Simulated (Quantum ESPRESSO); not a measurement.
# LiHF₂: zone-centre modes as displacements

LiHF₂ in the monoclinic space group C2/m. The arrows show how the atoms move in two of the vibrations at the zone centre; half a period later all arrows turn round. Modes computed with PBEsol in Quantum ESPRESSO (a plane-wave cutoff of 1143 eV and 8 × 8 × 6 k-points), at the computed lattice constants.

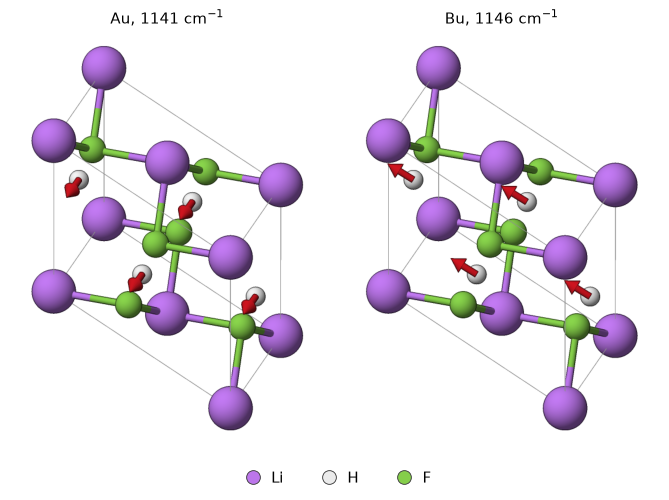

- The Au mode at 1141 cm⁻¹: H has 97 % of the kinetic energy. It absorbs infrared light.
- The Bu mode at 1146 cm⁻¹: H has 97 % of the kinetic energy. It absorbs infrared light.

The structure is taken as given: this run doesn't tell whether it is the form that the compound takes at room conditions.

Measured cost of this study's runs, whether or not they are used above (PBEsol, LiHF2, 4 atoms, k-mesh 8×8×6, cutoff 84 Ry), on shared hosts:

| program | run | hardware | wall time |
| --- | --- | --- | --- |
| Quantum ESPRESSO's pw.x | SCF | 4 MPI ranks of Arm Neoverse V2 | 15 s |
| Quantum ESPRESSO's ph.x | phonons by linear response | 4 MPI ranks of Arm Neoverse V2 | 8 min |
| Quantum ESPRESSO's dynmat.x | zone-centre modes, IR and Raman | 1 thread of Arm Neoverse V2 | 0.47 s |

Each time is that of one step. Some steps read the files of earlier runs, which need not all be listed here.

[This study's Quantum ESPRESSO runs used version 7.5.]
